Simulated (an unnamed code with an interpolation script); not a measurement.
# Density of states of AlN: LDA and G₀W₀

AlN, hexagonal, space group P6₃mc (No. 186); a = 3.113 Å and c = 4.981 Å. LDA levels and G₀W₀ quasiparticle levels, both computed with an electronic-structure code and interpolated to a dense mesh through Wannier functions; each level is drawn as a Gaussian (σ = 0.26 eV), and only the bands next to the gap are shown, the empty ones as far up as the interpolation can be trusted.

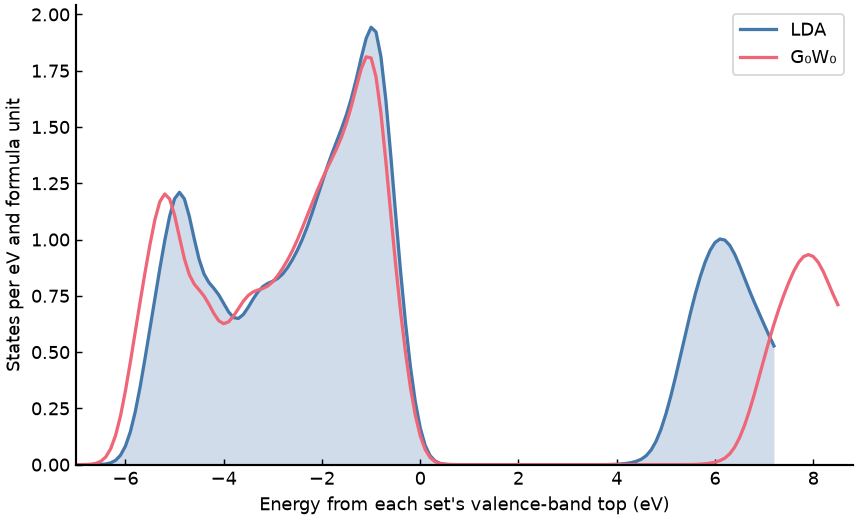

The quasiparticle correction widens the gap from 4.21 to 5.86 eV. The filled bands in the plot are 6.03 eV wide in LDA and 6.28 eV in G₀W₀. Basis and mesh are finite, so the G₀W₀ gap isn't fully converged. It also depends on the LDA levels that it starts from.

Wall times in the study that this comes from, which may hold more runs than are used here (LDA, AlN, 4 atoms, k-mesh 9×9×4, cutoff 420 eV), all on 1 × NVIDIA GB200 (shared by up to 2 runs) with 16 threads of Arm Neoverse V2, shared host:

| run | empty bands | screening cutoff | frequencies | wall time |
| --- | --- | --- | --- | --- |
| SCF and Wannier overlaps | – | – | – | 1.9 s |
| G0W0 | 192 | 160 eV | contour deformation | 13 s |
